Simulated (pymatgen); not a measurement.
# Simulated neutron powder pattern of ZrFe₄Si₂

ZrFe₄Si₂ (space group P4₂/mnm, No. 136), with a = 7.023 Å and c = 3.786 Å (computed by DFT). This is a computed pattern, not a measured one: kinematic neutron intensities for neutrons of 1.494 Å from 0° to 70°, with the atoms at rest, nuclear scattering alone. Lines under 0.5 % of the strongest are left out.

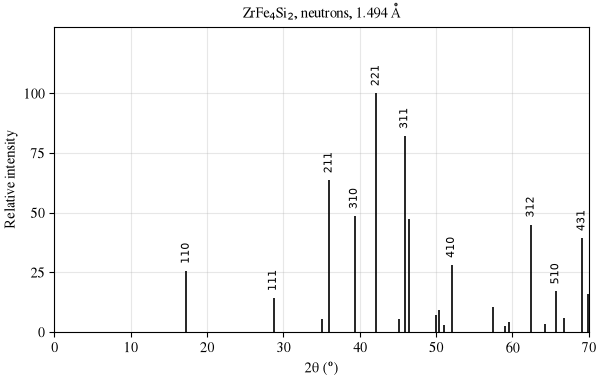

The highest line, (221), stands at 2θ = 42.17° (d = 2.076 Å). The next strongest, (311) at 45.90°, reaches 82 % of it. The first line, (110) at 17.30°, comes from the widest-spaced planes that reflect noticeably, 4.966 Å apart.

Run time: 2.8 s on 1 thread of Arm Neoverse N1, shared host (pymatgen, neutron powder pattern, ZrFe4Si2).
